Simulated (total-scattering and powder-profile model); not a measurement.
# Thermal motion in the pair distribution function of NaFeGe₂O₆

NaFeGe₂O₆, monoclinic, space group C2/c (No. 15), with a = 10.196 Å, b = 9.035 Å, c = 5.594 Å and β = 107.8° (computed by DFT). G(r) was computed for X-rays from the same positions with three strengths of thermal motion, and cut at Q = 24 Å⁻¹.

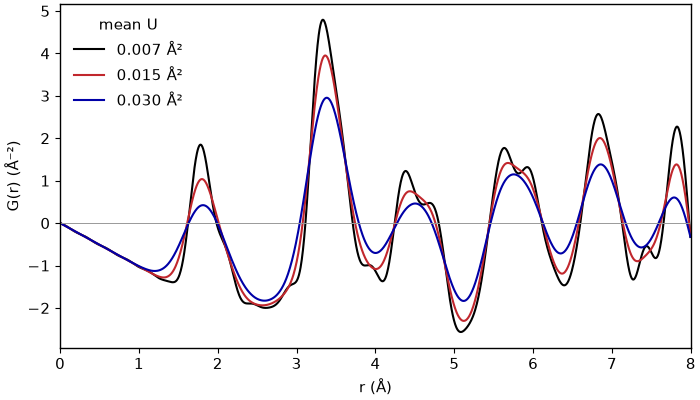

The highest peak shown, at 3.33 Å, sinks from 4.8 to 3.0 Å⁻² as the mean square displacement of the atoms (along one direction) goes from 0.007 to 0.030 Å². A pair's distance spreads by the displacements of both atoms, so its peak has the variance Uᵢ + Uⱼ; the number of pairs, and with it the area, stays. In this model the atoms move independently. Real neighbours move partly together, which keeps the first peaks sharper. Whether NaFeGe₂O₆ takes this structure at room conditions isn't tested here.
